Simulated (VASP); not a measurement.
# Ba2N: convergence with the precision settings and smearing, part 2 of 4

How sensitive are energy, pressure and forces of Ba2N to the precision settings and smearing? The series runs use LDA. The start is a cell from a database of measured crystal structures.

VASP 6.6.1; LDA; plane waves and PAW (Ba_sv, N).

Still holding for the runs below: This run has no spin polarisation. Its electron count is odd, so without a moment it is a metal by construction. The k-mesh is coarse for a metal.

So far. Step 5 (Precision settings: PREC = Single): Against the first of the series the energy moves by +0.05 meV an atom while the pressure stays within 0.01 GPa, after 15 cycles in 9.4 s. Step 6 (Precision settings: PREC = Accurate): Against the first of the series the energy moves by +0.12 meV an atom while the pressure stays within 0.01 GPa, after 15 cycles in 11 s.

### 7. Precision settings: LREAL = Auto

Input file INCAR:

```
SYSTEM = Ba2N
PREC = Accurate
ENCUT = 520
EDIFF = 1E-06
NELM = 100
ISMEAR = -1
SIGMA = 0.05
LREAL = Auto
ALGO = Normal
GGA = CA
NBANDS = 18
LORBIT = 11
LWAVE = .FALSE.
LCHARG = .FALSE.
KPAR = 4
ISIF = 2
```

Input file POSCAR:

```
Ba2N
1.0
   -4.0290000000      0.0000000000      0.0000000000
    2.0145000000     -3.4892163519      0.0000000000
    2.0145000000      1.1630721173      7.4750000000
Ba N
2 1
Direct
    0.5329400000      0.2664700000      0.7994100000
    0.4670600000      0.7335300000      0.2005900000
    0.0000000000      0.0000000000      0.0000000000
```

Input file KPOINTS:

```
Automatic mesh
0
Gamma
7 7 7
0 0 0
```

Potentials, in the order of the species: Ba_sv and N (PBE family, release 64).

Started as:

```sh
mpirun -np 4 vasp_std
```

Log:

```text
[banner, memory and clock lines left out]
running    4 mpi-ranks, on    1 nodes
[...]
|                                                                             |
|               ----> ADVICE to this user running VASP <----                  |
|                                                                             |
|     You have a (more or less) 'small supercell' and for smaller cells       |
|     it is recommended to use the reciprocal-space projection scheme!        |
|     The real-space optimization is not efficient for small cells and it     |
|     is also less accurate ...                                               |
|     Therefore, set LREAL=.FALSE. in the INCAR file.                         |
|                                                                             |

 [... a notice as in an earlier step ...]

 LDA part: xc-table for (Slater(with rela. corr.)+CA(PZ))
 , standard interpolation
 POSCAR, INCAR and KPOINTS ok, starting setup
[...]
entering main loop
       N       E                     dE             d eps       ncg     rms          rms(c)
DAV:   1     0.165794048790E+03    0.16579E+03   -0.10726E+04  1584   0.117E+03
DAV:   2    -0.824319602103E+01   -0.17404E+03   -0.17050E+03  2180   0.232E+02
DAV:   3    -0.206752519176E+02   -0.12432E+02   -0.12321E+02  2082   0.673E+01
DAV:   4    -0.210810357288E+02   -0.40578E+00   -0.40336E+00  2544   0.101E+01
[...]
DAV:  13    -0.151712134698E+02   -0.70419E-05   -0.48779E-05  1968   0.362E-02    0.748E-03
DAV:  14    -0.151712114021E+02    0.20677E-05   -0.11260E-05  1868   0.169E-02    0.314E-03
DAV:  15    -0.151712114783E+02   -0.76165E-07   -0.26085E-06  1420   0.675E-03
   1 F= -.15171211E+02 E0= -.15162598E+02  d E =-.172273E-01
```

The job ended after 14 s (4 MPI ranks of Intel Xeon 6975P-C (Granite Rapids), shared host; peak memory 0.84 GiB).

Parts of OUTCAR (step 7):

```text
  Total       -1.6993598     -1.6993598     -1.0893558      0.0000000      0.0000000      0.0000000
  in kB      -25.9095315    -25.9095315    -16.6090185      0.0000000      0.0000000      0.0000000
  external PRESSURE =     -22.8093605 kB  Pullay stress =       0.0000000 kB

 POSITION                                       TOTAL-FORCE (eV/Angst)
 -----------------------------------------------------------------------------------
      0.00000      0.00000      5.97559        -0.000000      0.000000      0.324507
      0.00000     -2.32614      1.49941         0.000000     -0.000000     -0.324507
      0.00000      0.00000      0.00000        -0.000000      0.000000      0.000000
 -----------------------------------------------------------------------------------
    total drift:                               -0.000000     -0.000000     -0.000000

  FREE ENERGIE OF THE ION-ELECTRON SYSTEM (eV)
  ---------------------------------------------------
  free  energy   TOTEN  =       -15.1712114783 eV

  energy  without entropy=      -15.1539842056  energy(sigma->0) =      -15.16259784

[... 2 parts as in an earlier step ...]

[... 1 further part left out ...]
[key lines of the parts left out:]
E-fermi :   2.3859
```

Against PREC = Accurate, on which this run builds, the energy moves by -0.01 meV an atom while the pressure stays within 0.01 GPa, after 15 cycles in 14 s.

### 8. Precision settings: ADDGRID on

INCAR: that of step 7 with these lines changed.

```diff
@@ -7,3 +7,3 @@
 SIGMA = 0.05
-LREAL = Auto
+LREAL = .FALSE.
 ALGO = Normal
@@ -16 +16,2 @@
 ISIF = 2
+ADDGRID = .TRUE.
```

POSCAR is that of step 7.

KPOINTS is that of step 7.

Started as:

```sh
mpirun -np 4 vasp_std
```

Log:

```text
[... set-up lines as in an earlier step ...]
 entering main loop
       N       E                     dE             d eps       ncg     rms          rms(c)
DAV:   1     0.165793671695E+03    0.16579E+03   -0.10726E+04  1584   0.117E+03
DAV:   2    -0.824299777073E+01   -0.17404E+03   -0.17050E+03  2180   0.232E+02
DAV:   3    -0.206750928869E+02   -0.12432E+02   -0.12321E+02  2082   0.673E+01
DAV:   4    -0.210808792936E+02   -0.40579E+00   -0.40336E+00  2544   0.101E+01
[...]
DAV:  13    -0.151711875969E+02   -0.70444E-05   -0.48827E-05  1976   0.362E-02    0.749E-03
DAV:  14    -0.151711855280E+02    0.20689E-05   -0.11262E-05  1868   0.169E-02    0.314E-03
DAV:  15    -0.151711856038E+02   -0.75785E-07   -0.26095E-06  1412   0.675E-03
   1 F= -.15171186E+02 E0= -.15162572E+02  d E =-.172270E-01
```

The job ended after 16 s (4 MPI ranks; peak memory 1.4 GiB; 61 s of CPU time).

OUTCAR, selected parts (step 8):

```text
  Total       -1.6999631     -1.6999631     -1.0897073      0.0000000      0.0000000      0.0000000
  in kB      -25.9187304    -25.9187304    -16.6143770      0.0000000      0.0000000      0.0000000
  external PRESSURE =     -22.8172793 kB  Pullay stress =       0.0000000 kB

 POSITION                                       TOTAL-FORCE (eV/Angst)
 -----------------------------------------------------------------------------------
      0.00000      0.00000      5.97559         0.000000     -0.000000      0.325334
      0.00000     -2.32614      1.49941        -0.000000     -0.000000     -0.325334
      0.00000      0.00000      0.00000        -0.000000      0.000000      0.000000
 -----------------------------------------------------------------------------------
    total drift:                               -0.000000     -0.000000     -0.000000

  FREE ENERGIE OF THE ION-ELECTRON SYSTEM (eV)
  ---------------------------------------------------
  free  energy   TOTEN  =       -15.1711856038 eV

  energy  without entropy=      -15.1539585961  energy(sigma->0) =      -15.16257210

[... 2 parts as in an earlier step ...]

[... 1 further part left out ...]
[key lines of the parts left out:]
E-fermi :   2.3859
```

Against PREC = Accurate, on which this run builds, the energy stays within 0.01 meV an atom and the pressure within 0.01 GPa, after 15 cycles in 16 s.

### 9. Precision settings: LASPH on

INCAR: that of step 8 with these lines changed.

```diff
@@ -16,2 +16,2 @@
 ISIF = 2
-ADDGRID = .TRUE.
+LASPH = .TRUE.
```

POSCAR is that of step 8.

KPOINTS is that of step 8.

Started as:

```sh
mpirun -np 4 vasp_std
```

Log:

```text
[... set-up lines as in an earlier step ...]
 entering main loop
       N       E                     dE             d eps       ncg     rms          rms(c)
[... 2 cycles as in an earlier step ...]
DAV:   3    -0.206750990708E+02   -0.12432E+02   -0.12321E+02  2082   0.673E+01
DAV:   4    -0.210808854715E+02   -0.40579E+00   -0.40336E+00  2544   0.101E+01
DAV:   5    -0.210840738645E+02   -0.31884E-02   -0.31868E-02  2014   0.930E-01    0.118E+01
DAV:   6    -0.160496440114E+02    0.50344E+01   -0.52978E+01  1834   0.281E+01    0.868E+00
[...]
DAV:  13    -0.151711938251E+02   -0.70458E-05   -0.48742E-05  1976   0.362E-02    0.748E-03
DAV:  14    -0.151711917586E+02    0.20664E-05   -0.11258E-05  1868   0.169E-02    0.314E-03
DAV:  15    -0.151711918347E+02   -0.76105E-07   -0.26026E-06  1412   0.674E-03
   1 F= -.15171192E+02 E0= -.15162578E+02  d E =-.172270E-01
```

The job ended after 11 s (4 MPI ranks; peak memory 0.93 GiB).

OUTCAR, selected parts (step 9):

```text
  Total       -1.6999320     -1.6999320     -1.0898311      0.0000000      0.0000000      0.0000000
  in kB      -25.9182550    -25.9182550    -16.6162658      0.0000000      0.0000000      0.0000000
  external PRESSURE =     -22.8175919 kB  Pullay stress =       0.0000000 kB

 POSITION                                       TOTAL-FORCE (eV/Angst)
 -----------------------------------------------------------------------------------
      0.00000      0.00000      5.97559         0.000000      0.000000      0.325356
      0.00000     -2.32614      1.49941        -0.000000     -0.000000     -0.325356
      0.00000      0.00000      0.00000         0.000000     -0.000000     -0.000000
 -----------------------------------------------------------------------------------
    total drift:                               -0.000000     -0.000000     -0.000000

  FREE ENERGIE OF THE ION-ELECTRON SYSTEM (eV)
  ---------------------------------------------------
  free  energy   TOTEN  =       -15.1711918347 eV

  energy  without entropy=      -15.1539648520  energy(sigma->0) =      -15.16257834

[... 2 parts as in an earlier step ...]

[... 1 further part left out ...]
[key lines of the parts left out:]
E-fermi :   2.3859
```

Against PREC = Accurate, on which this run builds, the energy stays within 0.01 meV an atom and the pressure within 0.01 GPa, after 15 cycles in 11 s.

### 10. The precision settings series as a table

This step: convergence of LDA results with the precision; plane waves and PAW (VASP 6.6.1).

Derived from the runs above.

Differences are taken from the run with PREC = Normal. Results of the series, by row:

```csv
setting,status,energy less the reference (meV/atom),pressure (GPa),largest force difference (meV/Å),SCF cycles,wall time (s)
PREC = Low,converged,-0.1242,-2.28,1.611,15,5
PREC = Medium,converged,-0.04029,-2.282,0.041,15,5
PREC = Normal,converged,0,-2.282,0,15,5.4
PREC = Single,converged,-0.07657,-2.283,0.157,15,9.4
PREC = Accurate,converged,-0.006883,-2.282,0.097,15,11
LREAL = Auto,converged,-0.01476,-2.281,0.948,15,14.4
ADDGRID = .TRUE.,converged,-0.006177,-2.282,0.121,15,15.8
LASPH = .TRUE.,converged,-0.008257,-2.282,0.099,15,11
```

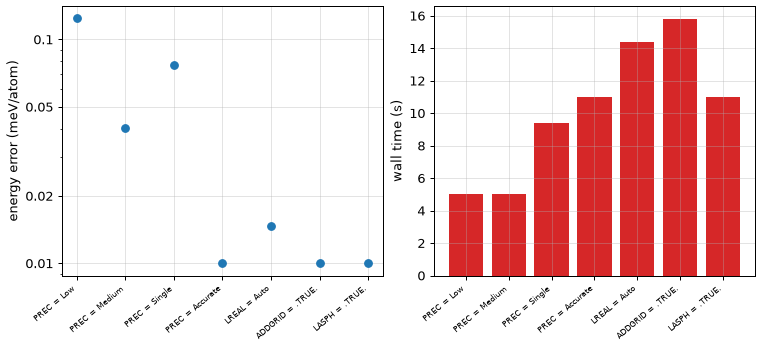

The energy error in size, against the reference run (errors under 0.01 are drawn at 0.01), and the wall time by setting.

### 11. Smearing: ISMEAR = -1, SIGMA = 0.01

This step: LDA; plane waves and PAW (Ba_sv, N) (VASP 6.6.1).

Smearing steadies the sum over the Fermi surface at the price of an entropy term.

INCAR: that of step 9 with these lines changed.

```diff
@@ -6,3 +6,3 @@
 ISMEAR = -1
-SIGMA = 0.05
+SIGMA = 0.01
 LREAL = .FALSE.
@@ -16,2 +16 @@
 ISIF = 2
-LASPH = .TRUE.
```

POSCAR is that of step 9.

KPOINTS is that of step 9.

Started as:

```sh
mpirun -np 4 vasp_std
```

Log:

```text
[... set-up lines as in an earlier step ...]
 entering main loop
       N       E                     dE             d eps       ncg     rms          rms(c)
DAV:   1     0.165797618857E+03    0.16580E+03   -0.10726E+04  1584   0.117E+03
DAV:   2    -0.823018858202E+01   -0.17403E+03   -0.17050E+03  2180   0.232E+02
DAV:   3    -0.206601938670E+02   -0.12430E+02   -0.12322E+02  2082   0.673E+01
DAV:   4    -0.210664211220E+02   -0.40623E+00   -0.40147E+00  2544   0.101E+01
DAV:   5    -0.210696060118E+02   -0.31849E-02   -0.31834E-02  2014   0.930E-01    0.118E+01
DAV:   6    -0.160381818166E+02    0.50314E+01   -0.53045E+01  1834   0.281E+01    0.866E+00
DAV:   7    -0.153388167106E+02    0.69937E+00   -0.63130E+00  1742   0.108E+01    0.281E+00
DAV:   8    -0.151680445327E+02    0.17077E+00   -0.72607E-01  1740   0.426E+00    0.110E+00
DAV:   9    -0.151627760967E+02    0.52684E-02   -0.53146E-02  2246   0.103E+00    0.550E-01
DAV:  10    -0.151642903246E+02   -0.15142E-02   -0.38073E-02  1788   0.833E-01    0.222E-01
DAV:  11    -0.151622650434E+02    0.20253E-02   -0.11729E-02  1972   0.434E-01    0.731E-02
DAV:  12    -0.151622598971E+02    0.51462E-05   -0.87034E-04  2028   0.167E-01    0.213E-02
DAV:  13    -0.151622610225E+02   -0.11254E-05   -0.82773E-05  1980   0.423E-02    0.833E-03
DAV:  14    -0.151622615684E+02   -0.54594E-06   -0.31956E-05  1912   0.207E-02    0.672E-03
DAV:  15    -0.151622607083E+02    0.86018E-06   -0.19831E-05  1470   0.158E-02    0.319E-03
DAV:  16    -0.151622604284E+02    0.27981E-06   -0.22230E-06  1322   0.666E-03
   1 F= -.15162260E+02 E0= -.15161722E+02  d E =-.107642E-02
```

Elapsed: 10 s, on 4 MPI ranks; peak memory 0.92 GiB; 39 s of CPU time.

From OUTCAR (step 11):

```text
   NELECT =      25.0000    total number of electrons

 E-fermi :   2.4128

 k-point     1 :       0.0000    0.0000    0.0000
  band No.  band energies     occupation
    ...
      9      -8.5956      2.00000
     10      -0.4476      2.00000
     11       0.4420      2.00000
     12       0.4420      2.00000
     13       0.8127      2.00000
     14       4.0081      0.00000
     15       4.4268      0.00000
     16       4.7315      0.00000
     17       4.7315      0.00000
     18       6.5188      0.00000

  Total       -1.7691029     -1.7691029     -1.0978585      0.0000000      0.0000000      0.0000000
  in kB      -26.9728801    -26.9728801    -16.7386567      0.0000000      0.0000000      0.0000000
  external PRESSURE =     -23.5614723 kB  Pullay stress =       0.0000000 kB

 POSITION                                       TOTAL-FORCE (eV/Angst)
 -----------------------------------------------------------------------------------
      0.00000      0.00000      5.97559         0.000000     -0.000000      0.333922
      0.00000     -2.32614      1.49941        -0.000000      0.000000     -0.333922
      0.00000      0.00000      0.00000        -0.000000      0.000000      0.000000
 -----------------------------------------------------------------------------------
    total drift:                               -0.000000     -0.000000     -0.000000

  FREE ENERGIE OF THE ION-ELECTRON SYSTEM (eV)
  ---------------------------------------------------
  free  energy   TOTEN  =       -15.1622604284 eV

  energy  without entropy=      -15.1611840067  energy(sigma->0) =      -15.16172222

[... 7 parts as in an earlier step ...]

[... 10 further parts left out ...]
```

This step gave:

```yaml
scf_cycles: 16
free_energy_toten: -15.16 eV
fermi_energy: 2.413 eV
pressure: -2.356 GPa
```

The series starts at -5.0539 eV an atom and -2.36 GPa, after 16 cycles in 10 s. The entropy term T·S comes to 0.36 meV an atom in size.

### 12. Smearing: ISMEAR = -1, SIGMA = 0.05

INCAR: that of step 11 with these lines changed.

```diff
@@ -6,3 +6,3 @@
 ISMEAR = -1
-SIGMA = 0.01
+SIGMA = 0.05
 LREAL = .FALSE.
```

POSCAR is that of step 11.

KPOINTS is that of step 11.

Started as:

```sh
mpirun -np 4 vasp_std
```

Log:

```text
[... set-up lines as in an earlier step ...]
 entering main loop
       N       E                     dE             d eps       ncg     rms          rms(c)
[... 15 cycles as in an earlier step ...]
   1 F= -.15171188E+02 E0= -.15162574E+02  d E =-.172270E-01
```

It took 9.8 s on 4 MPI ranks; peak memory 0.91 GiB; 37 s of CPU time.

OUTCAR, selected parts (step 12):

```text
[... 6 parts as in an earlier step ...]

[... 1 further part left out ...]
[key lines of the parts left out:]
E-fermi :   2.3859
```

Against the run before the energy at zero width moves by -0.28 meV an atom and the pressure by +0.07 GPa, after 15 cycles in 9.8 s. The entropy term T·S comes to 5.74 meV an atom in size.

### 13. Smearing: ISMEAR = -1, SIGMA = 0.1

INCAR: that of step 12 with these lines changed.

```diff
@@ -6,3 +6,3 @@
 ISMEAR = -1
-SIGMA = 0.05
+SIGMA = 0.1
 LREAL = .FALSE.
```

POSCAR is that of step 12.

KPOINTS is that of step 12.

Started as:

```sh
mpirun -np 4 vasp_std
```

Log:

```text
[... set-up lines as in an earlier step ...]
 entering main loop
       N       E                     dE             d eps       ncg     rms          rms(c)
DAV:   1     0.165781321077E+03    0.16578E+03   -0.10726E+04  1584   0.117E+03
DAV:   2    -0.827385529594E+01   -0.17406E+03   -0.17048E+03  2180   0.232E+02
DAV:   3    -0.207110969956E+02   -0.12437E+02   -0.12330E+02  2082   0.673E+01
DAV:   4    -0.211159914484E+02   -0.40489E+00   -0.40276E+00  2544   0.101E+01
[...]
DAV:  12    -0.151949406636E+02    0.14417E-03   -0.14899E-03  1972   0.173E-01    0.140E-02
DAV:  13    -0.151949423714E+02   -0.17078E-05   -0.79128E-05  1988   0.442E-02    0.454E-03
DAV:  14    -0.151949424866E+02   -0.11514E-06   -0.53877E-06  1888   0.137E-02
   1 F= -.15194942E+02 E0= -.15164992E+02  d E =-.599018E-01
```

Elapsed: 9.6 s, on 4 MPI ranks; peak memory 0.92 GiB.

Parts of OUTCAR (step 13):

```text
  Total       -1.6642608     -1.6642608     -1.1186508     -0.0000000      0.0000000      0.0000000
  in kB      -25.3743897    -25.3743897    -17.0556687     -0.0000000      0.0000000      0.0000000
  external PRESSURE =     -22.6014827 kB  Pullay stress =       0.0000000 kB

 POSITION                                       TOTAL-FORCE (eV/Angst)
 -----------------------------------------------------------------------------------
      0.00000      0.00000      5.97559         0.000000     -0.000000      0.321746
      0.00000     -2.32614      1.49941        -0.000000      0.000000     -0.321746
      0.00000      0.00000      0.00000         0.000000      0.000000      0.000000
 -----------------------------------------------------------------------------------
    total drift:                               -0.000000     -0.000000     -0.000000

  FREE ENERGIE OF THE ION-ELECTRON SYSTEM (eV)
  ---------------------------------------------------
  free  energy   TOTEN  =       -15.1949424866 eV

  energy  without entropy=      -15.1350407259  energy(sigma->0) =      -15.16499161

[... 2 parts as in an earlier step ...]

[... 1 further part left out ...]
[key lines of the parts left out:]
E-fermi :   2.3551
```

Against the run before the energy at zero width moves by -0.81 meV an atom and the pressure by +0.02 GPa, after 14 cycles in 9.6 s. The entropy term T·S comes to 19.97 meV an atom in size.

### 14. Smearing: ISMEAR = -1, SIGMA = 0.2

INCAR: that of step 13 with these lines changed.

```diff
@@ -6,3 +6,3 @@
 ISMEAR = -1
-SIGMA = 0.1
+SIGMA = 0.2
 LREAL = .FALSE.
```

POSCAR is that of step 13.

KPOINTS is that of step 13.

Started as:

```sh
mpirun -np 4 vasp_std
```

Log:

```text
[... set-up lines as in an earlier step ...]
 entering main loop
       N       E                     dE             d eps       ncg     rms          rms(c)
DAV:   1     0.165725545620E+03    0.16573E+03   -0.10726E+04  1584   0.117E+03
DAV:   2    -0.837234785180E+01   -0.17410E+03   -0.17044E+03  2180   0.232E+02
DAV:   3    -0.208237852676E+02   -0.12451E+02   -0.12349E+02  2082   0.674E+01
DAV:   4    -0.212284042091E+02   -0.40462E+00   -0.40225E+00  2544   0.101E+01
[...]
DAV:  13    -0.152794755416E+02    0.30486E-04   -0.33515E-04  1924   0.710E-02    0.569E-03
DAV:  14    -0.152794761517E+02   -0.61010E-06   -0.15489E-05  1848   0.226E-02    0.453E-03
DAV:  15    -0.152794764516E+02   -0.29997E-06   -0.93047E-06  1530   0.105E-02
   1 F= -.15279476E+02 E0= -.15169926E+02  d E =-.219100E+00
```

Elapsed: 10 s, on 4 MPI ranks; peak memory 0.92 GiB; 38 s of CPU time.

OUTCAR, selected parts (step 14):

```text
  Total       -1.6221471     -1.6221471     -1.1603823      0.0000000      0.0000000      0.0000000
  in kB      -24.7322968    -24.7322968    -17.6919338      0.0000000      0.0000000      0.0000000
  external PRESSURE =     -22.3855091 kB  Pullay stress =       0.0000000 kB

 POSITION                                       TOTAL-FORCE (eV/Angst)
 -----------------------------------------------------------------------------------
      0.00000      0.00000      5.97559         0.000000     -0.000000      0.321410
      0.00000     -2.32614      1.49941        -0.000000      0.000000     -0.321410
      0.00000      0.00000      0.00000         0.000000      0.000000      0.000000
 -----------------------------------------------------------------------------------
    total drift:                               -0.000000     -0.000000     -0.000000

  FREE ENERGIE OF THE ION-ELECTRON SYSTEM (eV)
  ---------------------------------------------------
  free  energy   TOTEN  =       -15.2794764516 eV

  energy  without entropy=      -15.0603760790  energy(sigma->0) =      -15.16992627

[... 2 parts as in an earlier step ...]

[... 1 further part left out ...]
[key lines of the parts left out:]
E-fermi :   2.2917
```

Against the run before the energy at zero width moves by -1.64 meV an atom and the pressure by +0.02 GPa, after 15 cycles in 10 s. The entropy term T·S comes to 73.03 meV an atom in size.

[end of part 2 of 4]

[Lines on the potential files, build, host, timing and source positions are cut from VASP's logs without a mark.]

[Logs are printed without paths, hosts, clocks, repeated set-up lines and the standing remarks that a program may print on its own settings, such as how far it seeks lower states.]

[Hosts, paths, dates, database ids (printed as entryN), source tags and the programs' standing remarks are cut or masked in the printed files.]

[A measured line is paired with the nearest computed mode of its activity, which favours agreement.]

[In band tables of VASP the shares of atoms and orbitals are scaled to a sum of 1 inside the atoms' spheres.]
